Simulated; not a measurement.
# X-ray emission from the valence band of LiPF₆

LiPF₆ (space group R3̄, No. 148), with a = 4.803 Å and c = 12.461 Å. Calculated with the r²SCAN functional (a plane-wave cutoff of 500 eV and 6 × 6 × 6 k-points); the density of states was taken on 10 × 10 × 10 k-points. Each emission line was made from the density of states around the emitting atom, broadened by 0.8 eV (Gaussian, full width) and by the core hole's lifetime, without transition matrix elements; energies count from the valence-band top, not from the core level.

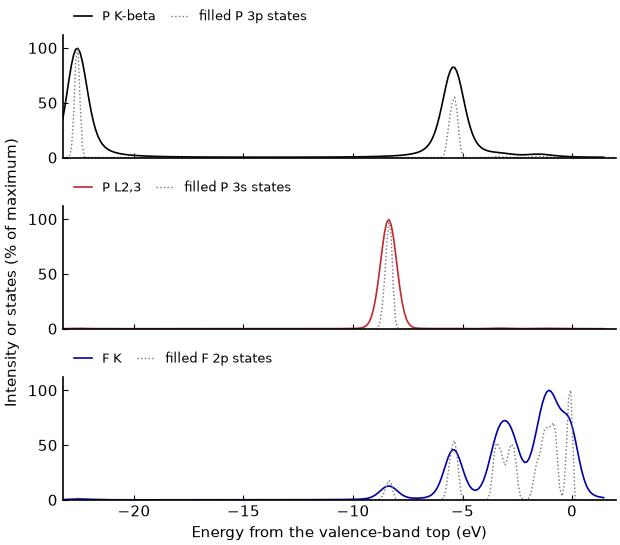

Maxima of at least 15 % of a line's height: P K-beta at −22.6 eV (100 %) and −5.4 eV (83 %); P L2,3 at −8.4 eV; F K at −5.4 eV (46 %), −3.1 eV (72 %) and −1.0 eV (100 %). Each line shows only some of the states around its own atom: P K-beta the p states of P; P L2,3 the s and d states of P (this run's projection holds P 3s alone); F K the p states of F.

Whether LiPF₆ takes this structure at room conditions isn't tested here.

Run time: 44 s on 2 threads of Arm Neoverse V1, shared host (SCF, bands and DOS, r2SCAN, LiPF6, 8 atoms, k-mesh 6×6×6, cutoff 500 eV, dense mesh 10×10×10).
